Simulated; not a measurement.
# AgP2 (P2_1/c): Bi_P, q = 0

Aim: the structure, spin and electronic states of Bi_P in AgP2 (P2_1/c) with charge 0. The model is a cell of 48 host atoms with 1 P taken out and 1 Bi put in.

Calculated with an electronic-structure code; plane-wave PAW DFT, PBEsol; relaxation and single points of a defect supercell.

## (1) Starting point

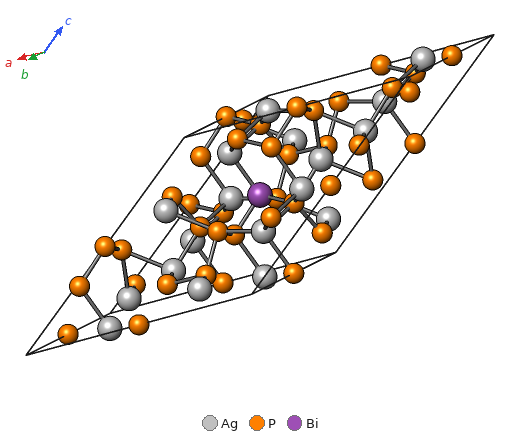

The cell as given, from a free direction (silver light grey, phosphorus orange, bismuth purple). Bonds to atoms that aren't drawn are left out. Some periodic images of atoms are drawn too.

The cell holds 48 atoms: 16 Ag, 31 P and 1 Bi. Cell: a = 12.702 Å, b = 9.214 Å, c = 12.702 Å, α = 114.0°, β = 133.4°, γ = 91.4°. It derives from AgP2 (space group P2_1/c). Nearest the centre at fractional (0.258, 0.505, 0.345): Bi30 at 0.00 Å, P37 at 2.20 Å, P34 at 2.21 Å, P21 at 2.23 Å, Ag16 at 2.46 Å, P46 at 3.31 Å, P25 at 3.47 Å, P27 at 3.47 Å.

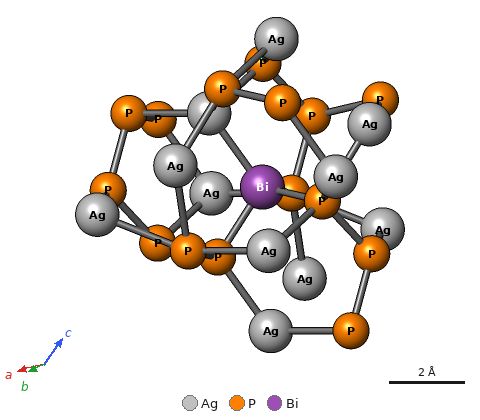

The atoms within 5 Å of the centre.

Screening for the image-charge correction: ε∞ = principal values (14.66, 15.66, 16.75), ε0 = (15.10, 17.79, 16.13), computed on the host (DFPT, PBEsol).

The cell's shortest repeat is 9.2 Å.

Spin is on, and the cell's moment is fixed at 2 μB.

## (2) Geometry, PBEsol

Each atom starts 0.05 Å or so off its site in a random direction. Forces are taken at the zone centre alone. The moment is locked at 2 μB to get this spin state; other moments, where tried, are runs of their own.

q0_M2.relax/input.yaml reads:

```yaml
crystal:
  lattice:
    - [-9.24036559, 5.0204456, 7.12328091]
    - [3.04532869, -5.0204456, 7.10123043]
    - [9.24036559, 5.0204456, -7.12328091]
  atoms:
    - { symbol: Ag, position: [0.07277896, 0.47943383, 0.45230513] }
    - { symbol: Ag, position: [0.07277896, 0.97943383, 0.95230513] }
    - { symbol: Ag, position: [0.57277896, 0.47943383, 0.95230513] }
    - { symbol: Ag, position: [0.57277896, 0.97943383, 0.45230513] }
    - { symbol: Ag, position: [0.4728713, 0.27056617, 0.34334513] }
    - { symbol: Ag, position: [0.4728713, 0.77056617, 0.84334513] }
    - { symbol: Ag, position: [0.9728713, 0.27056617, 0.84334513] }
    - { symbol: Ag, position: [0.9728713, 0.77056617, 0.34334513] }
    - { symbol: Ag, position: [0.42722104, 0.02056617, 0.54769487] }
    - { symbol: Ag, position: [0.42722104, 0.52056617, 0.04769487] }
    - { symbol: Ag, position: [0.92722104, 0.02056617, 0.04769487] }
    - { symbol: Ag, position: [0.92722104, 0.52056617, 0.54769487] }
    - { symbol: Ag, position: [0.0271287, 0.22943383, 0.65665487] }
    - { symbol: Ag, position: [0.0271287, 0.72943383, 0.15665487] }
    - { symbol: Ag, position: [0.5271287, 0.22943383, 0.15665487] }
    - { symbol: Ag, position: [0.5271287, 0.72943383, 0.65665487] }
    - { symbol: P, position: [0.16018858, 0.25489508, 0.49687792] }
    - { symbol: P, position: [0.16018858, 0.75489508, 0.99687792] }
    - { symbol: P, position: [0.66018858, 0.25489508, 0.99687792] }
    - { symbol: P, position: [0.66018858, 0.75489508, 0.49687792] }
    - { symbol: P, position: [0.24198285, 0.49510492, 0.15529351] }
    - { symbol: P, position: [0.24198285, 0.99510492, 0.65529351] }
    - { symbol: P, position: [0.74198285, 0.49510492, 0.65529351] }
    - { symbol: P, position: [0.74198285, 0.99510492, 0.15529351] }
    - { symbol: P, position: [0.33981142, 0.24510492, 0.50312208] }
    - { symbol: P, position: [0.33981142, 0.74510492, 0.00312208] }
    - { symbol: P, position: [0.83981142, 0.24510492, 0.00312208] }
    - { symbol: P, position: [0.83981142, 0.74510492, 0.50312208] }
    - { symbol: P, position: [0.25801715, 0.00489508, 0.84470649] }
    - { symbol: P, position: [0.25801715, 0.50489508, 0.34470649] }
    - { symbol: P, position: [0.75801715, 0.00489508, 0.34470649] }
    - { symbol: P, position: [0.75801715, 0.50489508, 0.84470649] }
    - { symbol: P, position: [0.03504972, 0.01549928, 0.74790175] }
    - { symbol: P, position: [0.03504972, 0.51549928, 0.24790175] }
    - { symbol: P, position: [0.53504972, 0.01549928, 0.24790175] }
    - { symbol: P, position: [0.53504972, 0.51549928, 0.74790175] }
    - { symbol: P, position: [0.23240247, 0.23450072, 0.26955044] }
    - { symbol: P, position: [0.23240247, 0.73450072, 0.76955044] }
    - { symbol: P, position: [0.73240247, 0.23450072, 0.76955044] }
    - { symbol: P, position: [0.73240247, 0.73450072, 0.26955044] }
    - { symbol: P, position: [0.46495028, 0.48450072, 0.25209825] }
    - { symbol: P, position: [0.46495028, 0.98450072, 0.75209825] }
    - { symbol: P, position: [0.96495028, 0.48450072, 0.75209825] }
    - { symbol: P, position: [0.96495028, 0.98450072, 0.25209825] }
    - { symbol: P, position: [0.26759753, 0.26549928, 0.73044956] }
    - { symbol: P, position: [0.26759753, 0.76549928, 0.23044956] }
    - { symbol: P, position: [0.76759753, 0.26549928, 0.23044956] }
    - { symbol: P, position: [0.76759753, 0.76549928, 0.73044956] }
  supercell: [1, 1, 1]
  defects: [{ substitution: { at: 29, symbol: Bi } }]
basis:
  ecutwfc: 420
  xc_grid: 2
hamiltonian:
  xc: pbesol
kpoints:
  mp_grid: { grid: [1, 1, 1] }
magnetization:
  spin_polarized: true
  initial_magnetization: 2
  spin_locking: { lock_magnetization: hard }
scf:
  occupations: { method: fixed }
  max_iter: 100
output:
  forces: true
  charged_corrections:
    epsilon: [[14.66, 0.0, -0.04], [0.0, 16.75, 0.0], [-0.04, 0.0, 15.66]]
    static_epsilon: [15.1, 17.79, 16.13]
relax:
  f_tol: 0.02
  max_steps: 80
  random_displacement: { amplitude: 0.05, seed: 2219 }
checkpoint:
  write: "../q0_M2.relax.run"
  compress: false
  write_wavefunctions: true
  write_every: 100000
```

The run is started by

```
$ dft run input.yaml --threads 4 --pin off --max-ram 6594MiB --backend cpu --events-out ev --progress --plain --runs-dir out
```

Numbers of over 12 decimals in the logs are rounded to 6 here.

What it wrote:

```text
[... repeated set-up lines and file paths are left out, and long positions are rounded to six places ...]
Engine: dft, x86_64-unknown-linux-gnu
Pseudopotentials: kind: paw
Pseudopotential: Ag, paw, valence charge 19, recommended cutoff 420 eV (normal), Ag.paw
Pseudopotential: P, paw, valence charge 5, recommended cutoff 420 eV (normal), P.paw
Pseudopotential: Bi, paw, valence charge 15, recommended cutoff 420 eV (normal), Bi.paw
Functional definition: PBEsol
  exchange = pbesol_x
  correlation = pbesol_c
Crystal: 48 atoms, lattice volume = 876.677 Å³
Basis set: ecut = 420 eV, 17181 PW (Γ), exchange–correlation on 180×128×180 points (8 copies of the dense FFT grid, shifted against one another)
Bands: 286, of which v1, the nominal top of the filled ones, is band 237 counted from 1 (236 counted from 0)
Symmetry: 1 space group operations
k-points: 1
Non-local potential: Ag, projectors of the file, l = 0: 3, l = 1: 2, l = 2: 2, l = 3: 1
Non-local potential: P, projectors of the file, l = 0: 2, l = 1: 2, l = 2: 2
Non-local potential: Bi, projectors of the file, l = 0: 2, l = 1: 2, l = 2: 2, l = 3: 2
PAW form: soft (Blöchl's): semilocal exchange-correlation on the pseudo side does not see the compensation charge
PAW frozen core: Ag, regenerated for the run's functional, and the local potential with it (the file was generated under x = pbe(κ = 0.804, μ = 0.219515), c = pbe(β = 0.066725))
PAW frozen core: P, regenerated for the run's functional, and the local potential with it (the file was generated under x = pbe(κ = 0.804, μ = 0.219515), c = pbe(β = 0.066725))
PAW frozen core: Bi, regenerated for the run's functional, and the local potential with it (the file was generated under x = pbe(κ = 0.804, μ = 0.219515), c = pbe(β = 0.066725))
PAW one-centre angular grid: Ag, 590 points (default); XC on 64 Gauss nodes
PAW one-centre angular grid: P, 110 points (default); XC on 64 Gauss nodes
PAW one-centre angular grid: Bi, 590 points (default); XC on 64 Gauss nodes
Initial density: superposition of atomic densities (chi_scale 0.1, normalization cell)
Starting moments: Σ|m| = 2 μB on 48 of 48 sites
Initial wavefunctions: pseudopotential atomic-orbital guess
Functional: x = pbesol(κ = 0.804, μ = 0.123457), c = pbesol(β = 0.046)
SCF iter   1: F=—  HF=-155546.590887 eV  |F-HF|=—  |Δ(HF+E_count)|=         —  Δρ=3.48e-2 (↑3.48e-2 ↓3.38e-2)  dr2=5.34e1  dr2_m=1.67e-2  M=2.000 μB ∫|m|=2.010 μB  β_m=0.30  ethr=3.10e-3  ⟨swp⟩=6.0  Hψ=2062  notcnv=0  defer=86
preconditioner: auto → Resta (q_TF=auto, 2.463 Å⁻¹)  ε∞=9.3  [insulator: Δε(μ)=0.042 eV  Ē_g=7.970 eV  n_scr=214 (ndim 8)  ℏωp=23.0 eV  f_vac=0.000  ε∞_Penn≈9.3]
spin=Collinear: Resta preconditioning applied to the charge; magnetization (m = ρ↑ − ρ↓) channel mixes plain (no charge-response kernel on spin).
SCF iter   2: F=—  HF=-155537.664140 eV  |F-HF|=—  |Δ(HF+E_count)|=    8.93e0  Δρ=1.71e-2 (↑1.71e-2 ↓1.66e-2)  dr2=1.12e1  dr2_m=7.21e-3  M=2.000 μB ∫|m|=2.017 μB  β_m=0.41  ethr=3.10e-3  ⟨swp⟩=2.5  Hψ=891  notcnv=0  defer=88
SCF iter   3: F=—  HF=-155535.203741 eV  |F-HF|=—  |Δ(HF+E_count)|=    2.46e0  Δρ=7.87e-3 (↑7.83e-3 ↓7.87e-3)  dr2=1.55e0  dr2_m=4.01e-3  M=2.000 μB ∫|m|=2.022 μB  β_m=0.65  ethr=2.36e-3  ⟨swp⟩=3.5  Hψ=914  notcnv=0  defer=89
SCF iter   4: F=—  HF=-155534.776538 eV  |F-HF|=—  |Δ(HF+E_count)|=   4.27e-1  Δρ=1.04e-3 (↑1.04e-3 ↓9.86e-4)  dr2=5.88e-2  dr2_m=1.72e-4  M=2.000 μB ∫|m|=2.053 μB  β_m=0.73  ethr=3.26e-4  ⟨swp⟩=3.0  Hψ=837  notcnv=0  defer=94
SCF iter   5: F=—  HF=-155534.768573 eV  |F-HF|=—  |Δ(HF+E_count)|=   7.97e-3  Δρ=4.47e-4 (↑4.47e-4 ↓4.30e-4)  dr2=9.80e-3  dr2_m=1.77e-5  M=2.000 μB ∫|m|=2.056 μB  β_m=0.80  ethr=1.24e-5  ⟨swp⟩=3.0  Hψ=826  notcnv=0  defer=94
SCF iter   6: F=—  HF=-155534.768734 eV  |F-HF|=—  |Δ(HF+E_count)|=   1.61e-4  Δρ=2.02e-4 (↑1.96e-4 ↓2.02e-4)  dr2=1.59e-3  dr2_m=1.41e-6  M=2.000 μB ∫|m|=2.058 μB  β_m=0.79  ethr=2.07e-6  ⟨swp⟩=2.0  Hψ=1018  notcnv=0  defer=94
SCF iter   7: F=—  HF=-155534.768744 eV  |F-HF|=—  |Δ(HF+E_count)|=   9.41e-6  Δρ=8.82e-5 (↑8.54e-5 ↓8.82e-5)  dr2=2.47e-4  dr2_m=2.44e-7  M=2.000 μB ∫|m|=2.059 μB  β_m=0.84  ethr=3.36e-7  ⟨swp⟩=2.0  Hψ=966  notcnv=0  defer=94
SCF iter   8: F=—  HF=-155534.768773 eV  |F-HF|=—  |Δ(HF+E_count)|=   2.97e-5  Δρ=2.40e-5 (↑2.40e-5 ↓2.32e-5)  dr2=2.52e-5  dr2_m=7.39e-8  M=2.000 μB ∫|m|=2.059 μB  β_m=0.91  ethr=5.22e-8  ⟨swp⟩=3.0  Hψ=1115  notcnv=0  defer=94
SCF iter   9: F=-155534.768775 eV  HF=-155534.768776 eV  |F-HF|=1.92e-6  |Δ(HF+E_count)|=   3.20e-6  Δρ=9.51e-6 (↑9.05e-6 ↓9.51e-6)  dr2=3.39e-6  dr2_m=1.57e-8  M=2.000 μB ∫|m|=2.059 μB  ethr=2.11e-9  ⟨swp⟩=4.0  Hψ=1793  notcnv=0
SCF 1 converged in 9 iterations: F = -155534.768775 eV  dr2 = 3.39e-6
  greatest PAW one-centre occupation: 1.001 electrons in one spin orbital (limit 2), on the Ag atom at site 14 (counted from 0), in its partial waves of l = 0
relax step   1: F+E_penalty+E_count = -155534.76877457 eV  Δ(F+E_penalty+E_count) = +0.000e0 eV  max|allowed force component| = 6.158e0 eV/Å  Δτ_max = 0.0000 Å  (9 SCF iters, dr2 threshold 1.00e-5 eV, accepted)
[... the SCF cycles and remarks between the steps are left out from here to the last step ...]
relax step   2: F+E_penalty+E_count = -155538.13551054 eV  Δ(F+E_penalty+E_count) = -3.367e0 eV  max|allowed force component| = 1.508e0 eV/Å  Δτ_max = 0.1949 Å  (6 SCF iters, dr2 threshold 1.00e-4 eV, accepted)
relax step   3: F+E_penalty+E_count = -155539.08036962 eV  Δ(F+E_penalty+E_count) = -9.449e-1 eV  max|allowed force component| = 6.666e-1 eV/Å  Δτ_max = 0.1948 Å  (5 SCF iters, dr2 threshold 1.00e-4 eV, accepted)
relax step   4: F+E_penalty+E_count = -155539.41835534 eV  Δ(F+E_penalty+E_count) = -3.380e-1 eV  max|allowed force component| = 2.892e-1 eV/Å  Δτ_max = 0.1978 Å  (6 SCF iters, dr2 threshold 2.78e-5 eV, accepted)
relax step   5: F+E_penalty+E_count = -155539.50820654 eV  Δ(F+E_penalty+E_count) = -8.985e-2 eV  max|allowed force component| = 1.224e-1 eV/Å  Δτ_max = 0.1399 Å  (6 SCF iters, dr2 threshold 1.57e-5 eV, accepted)
relax step   6: F+E_penalty+E_count = -155539.50806274 eV  Δ(F+E_penalty+E_count) = +1.438e-4 eV  max|allowed force component| = 3.610e-1 eV/Å  Δτ_max = 0.2000 Å  (8 SCF iters, dr2 threshold 2.68e-6 eV, rejected (line search))
relax step   7: F+E_penalty+E_count = -155539.50820777 eV  Δ(F+E_penalty+E_count) = -1.228e-6 eV  max|allowed force component| = 1.225e-1 eV/Å  Δτ_max = 0.0000 Å  (9 SCF iters, accepted)
relax step   8: F+E_penalty+E_count = -155539.50818806 eV  Δ(F+E_penalty+E_count) = +1.971e-5 eV  max|allowed force component| = 3.612e-1 eV/Å  Δτ_max = 0.2000 Å  (8 SCF iters, dr2 threshold 2.69e-6 eV, rejected (line search))
relax step   9: F+E_penalty+E_count = -155539.54279023 eV  Δ(F+E_penalty+E_count) = -3.458e-2 eV  max|allowed force component| = 3.278e-2 eV/Å  Δτ_max = 0.0982 Å  (9 SCF iters, accepted)
relax step  10: F+E_penalty+E_count = -155539.55083829 eV  Δ(F+E_penalty+E_count) = -8.048e-3 eV  max|allowed force component| = 4.820e-2 eV/Å  Δτ_max = 0.0927 Å  (9 SCF iters, accepted)
relax step  11: F+E_penalty+E_count = -155539.55386974 eV  Δ(F+E_penalty+E_count) = -3.031e-3 eV  max|allowed force component| = 3.772e-2 eV/Å  Δτ_max = 0.0363 Å  (7 SCF iters, accepted)
relax step  12: F+E_penalty+E_count = -155539.55583996 eV  Δ(F+E_penalty+E_count) = -1.970e-3 eV  max|allowed force component| = 2.032e-2 eV/Å  Δτ_max = 0.0154 Å  (6 SCF iters, dr2 threshold 8.71e-7 eV, accepted)
SCF iter   1: F=—  HF=-155539.557443 eV  |F-HF|=—  |Δ(HF+E_count)|=         —  Δρ=3.82e-4 (↑3.82e-4 ↓3.54e-4)  dr2=4.10e-3  dr2_m=8.23e-5  M=2.000 μB ∫|m|=2.061 μB  β_m=0.30  ethr=7.77e-6  ⟨swp⟩=6.0  Hψ=1304  notcnv=0  defer=94
SCF iter   2: F=—  HF=-155539.556751 eV  |F-HF|=—  |Δ(HF+E_count)|=   6.92e-4  Δρ=2.70e-4 (↑2.70e-4 ↓2.50e-4)  dr2=1.92e-3  dr2_m=4.45e-5  M=2.000 μB ∫|m|=2.061 μB  β_m=0.62  ethr=8.66e-7  ⟨swp⟩=2.0  Hψ=690  notcnv=0  defer=94
SCF iter   3: F=—  HF=-155539.556211 eV  |F-HF|=—  |Δ(HF+E_count)|=   5.40e-4  Δρ=5.26e-5 (↑5.26e-5 ↓5.09e-5)  dr2=6.61e-5  dr2_m=2.00e-6  M=2.000 μB ∫|m|=2.061 μB  β_m=0.68  ethr=4.05e-7  ⟨swp⟩=2.0  Hψ=933  notcnv=0  defer=93
SCF iter   4: F=—  HF=-155539.556647 eV  |F-HF|=—  |Δ(HF+E_count)|=   4.36e-4  Δρ=2.10e-5 (↑2.10e-5 ↓1.90e-5)  dr2=1.41e-5  dr2_m=3.12e-7  M=2.000 μB ∫|m|=2.061 μB  β_m=0.74  ethr=1.40e-8  ⟨swp⟩=2.5  Hψ=926  notcnv=0  defer=93
SCF iter   5: F=—  HF=-155539.556646 eV  |F-HF|=—  |Δ(HF+E_count)|=   1.03e-6  Δρ=4.90e-6 (↑4.81e-6 ↓4.90e-6)  dr2=1.11e-6  dr2_m=9.29e-9  M=2.000 μB ∫|m|=2.061 μB  β_m=0.87  ethr=2.97e-9  ⟨swp⟩=2.0  Hψ=755  notcnv=0  defer=93
SCF iter   6: F=—  HF=-155539.556646 eV  |F-HF|=—  |Δ(HF+E_count)|=   7.58e-8  Δρ=1.82e-6 (↑1.81e-6 ↓1.82e-6)  dr2=2.19e-7  dr2_m=5.67e-10  M=2.000 μB ∫|m|=2.061 μB  β_m=0.94  ethr=2.35e-10  ⟨swp⟩=2.0  Hψ=783  notcnv=0  defer=93
SCF iter   7: F=-155539.556646 eV  HF=-155539.556646 eV  |F-HF|=3.09e-8  |Δ(HF+E_count)|=   6.49e-9  Δρ=1.03e-6 (↑1.01e-6 ↓1.03e-6)  dr2=4.15e-8  dr2_m=2.84e-10  M=2.000 μB ∫|m|=2.061 μB  ethr=2.11e-11  ⟨swp⟩=4.0  Hψ=1720  notcnv=0
SCF 13 converged in 7 iterations: F = -155539.556646 eV  dr2 = 4.15e-8
relax step  13: F+E_penalty+E_count = -155539.55664613 eV  Δ(F+E_penalty+E_count) = -8.062e-4 eV  max|allowed force component| = 1.004e-2 eV/Å  Δτ_max = 0.0230 Å  (7 SCF iters, accepted)
NSCF: frozen V_eff on 1 k-points
the band table was solved once a step of the walk had ended and its energy, with any forces and stress, was formed, with the checks that follow a solve (2315 applications of the Hamiltonian). They found nothing against the state; [...]
SCF converged after 7 iterations
Stability checked in part: among states of this total moment the steps that led to this state did not find it unstable. No probe was made; neither looks for a lower state of another moment (fixed_total_moment; see scf.lower_state_search)
Magnetization: 2.0000 μB (238.0000 up, 236.0000 down)
Absolute magnetization: 2.0674 μB (∫|ρ↑−ρ↓|, with the PAW one-centre terms)
Spin contamination: 0.0011 ħ² per cell (⟨S²⟩ above its minimum at these occupations)
Per-site moments (μB) at R_I (Å): [(0.021309, 1.010024), (0.00828667, 1.007448), (0.012572, 1.003382), [... 45 left out ...]
Free energy (F): -155539.556646 eV
Harris-Foulkes:  -155539.556646 eV  (|F-HF|=3.09e-8)
Internal energy: -155539.556646 eV  (E = F + TS)
E sigma→0 (E₀):  -155539.556646 eV
Fermi energy:    11.115634 (↑ 11.574106, ↓ 10.486339) eV
--- Per-component energies (eV) ---
  E_band       = -5263.088942
  E_kinetic    = 10938.423220
  E_local      = -57506.288407  (includes V_loc(G=0)·N_el)
  E_nonlocal   = 2925.389828
  E_hartree    = 25630.881586
  E_xc         = -4992.452048
  E_vxc        = -5792.190196  (∫ρ·V_xc dr)
  E_paw        = -89032.836709  (= ΣΔE_a)
  E_vpaw       = -7090.172051  (= ΣTr[D̂ρ^β])
  E_aug_tail   = 0.004312  (compensation charges beyond the density's cutoff)
  E_ewald      = -43509.360984
  E_core_change = 6.682555  (= ΣΔE_core)
  E_smearing   = -0.000000  (= −TS)
  E_closure    = 0.000000  (closes the sum)
  Σ components = -155539.556646   (vs F -155539.556646, Δ=0.00e0)
--- Forces (eV/Å), atoms counted from 1 ---
  atom   1  Ag    -0.00012468     0.00153000     0.00020744
  atom   2  Ag    -0.00126584    -0.00254445    -0.00131027
  [... 13 atoms left out ...]
  atom  16  Ag    -0.00564270    -0.00670308     0.00431681
  [... 4 atoms left out ...]
  atom  21  P      0.00048360     0.00533300     0.00318482
  [... 3 atoms left out ...]
  atom  25  P      0.00225460     0.00366420    -0.00083858
  [... 1 atom left out ...]
  atom  27  P      0.00481907    -0.00595671    -0.00014706
  [... 2 atoms left out ...]
  atom  30  Bi     0.00861075     0.00362792    -0.00277260
  [... 3 atoms left out ...]
  atom  34  P     -0.00076741     0.00183367     0.01003936
  [... 2 atoms left out ...]
  atom  37  P      0.00032618    -0.00881937     0.00499337
  [... 3 atoms left out ...]
  atom  41  P     -0.00154243     0.00229458    -0.00628700
  [... 4 atoms left out ...]
  atom  46  P      0.00557249     0.00454487     0.00302532
  [... 2 atoms left out ...]
  max |Σ_I F_I| component: 6.24e-5 eV/Å
--- Band table (eV) ---
  k-point 0 ↑: bands = ["-81.3935", "-81.3804", "-81.3701", "-81.3516", [... 278 left out ...] "15.4869", "15.5401", "15.5852", "15.6335"]
  k-point 0 ↓: bands = ["-81.3790", "-81.3675", "-81.3615", "-81.3415", [... 278 left out ...] "15.5358", "15.5798", "15.6337", "15.6751"]
--- Relaxed structure (13 steps of the walk, 11 accepted, 0 SCFs on fresh bases) ---
  F+E_penalty+E_count = -155539.55664613 eV   max|allowed force component| = 1.004e-2 eV/Å
  atoms:
    - { symbol: Ag, position: [0.075563, 0.484082, 0.457651] }
    - { symbol: Ag, position: [0.084615, 0.998348, 0.961850] }
    [... 13 atoms left out ...]
    - { symbol: Ag, position: [0.612564, 0.784337, 0.767426] }
    [... 4 atoms left out ...]
    - { symbol: P, position: [0.236302, 0.497893, 0.135938] }
    [... 3 atoms left out ...]
    - { symbol: P, position: [0.343812, 0.234087, 0.508831] }
    [... 1 atom left out ...]
    - { symbol: P, position: [0.836634, 0.243935, 0.004879] }
    [... 2 atoms left out ...]
    - { symbol: Bi, position: [0.293025, 0.557038, 0.393885] }
    [... 3 atoms left out ...]
    - { symbol: P, position: [0.008005, 0.521674, 0.240600] }
    [... 2 atoms left out ...]
    - { symbol: P, position: [0.243815, 0.224149, 0.280801] }
    [... 3 atoms left out ...]
    - { symbol: P, position: [0.461957, 0.482878, 0.248361] }
    [... 4 atoms left out ...]
    - { symbol: P, position: [0.260773, 0.766959, 0.214459] }
    [... 2 atoms left out ...]
```

It took 60 s on 4 threads of AMD EPYC 9R45, shared host; peak memory 2 GiB; 3.8 min of CPU time.

(Continued in part 2 of 2.)

[Logs are printed without paths, hosts, clocks, repeated set-up lines and the standing remarks that a program may print on its own settings, such as how far it seeks lower states.]

[Hosts, paths, dates, database ids (printed as entryN), source tags and the programs' standing remarks are cut or masked in the printed files.]

[A defect's name tells the site on which it was built; relaxed atoms can leave that site.]

[For some hosts the program warned that the k-mesh of the response run may be too coarse for force constants and the static dielectric constant; such warnings are not shown here.]
